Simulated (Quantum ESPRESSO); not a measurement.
# KCl: electron bands

Sylvite (KCl) (space group Fm3̄m, No. 225), with a = 6.293 Å. The plot shows bands computed with PBE in Quantum ESPRESSO (a plane-wave cutoff of 898 eV). Dots are the computed points. Zero is the top of the valence band.

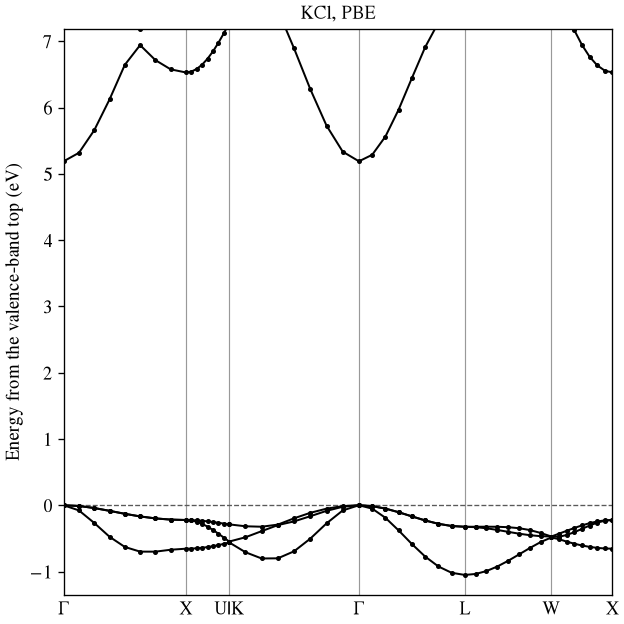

**Where on the path is the highest filled state?** At Γ.

**Where does the lowest empty state lie?** At Γ.

**Is the gap on this path direct, and how large is it?** Direct, 5.19 eV.

PBE as a rule gives too small a gap, so the measured one is probably larger.

Wall times in the study that this comes from, which may hold more runs than are used here (Quantum ESPRESSO's pw.x, PBE, KCl, 2 atoms, cutoff 66 Ry), all on 4 MPI ranks of Intel Xeon Platinum 8259CL at 2.50GHz (Skylake/Cascade Lake), shared host:

| run | k-mesh | wall time |
| --- | --- | --- |
| SCF | 6×6×6 | 6.7 s |
| bands at fixed density | – | 8 s |

Each time is that of one step. Some steps read the files of earlier runs, which need not all be listed here.

[This study's Quantum ESPRESSO runs used version 7.5.]
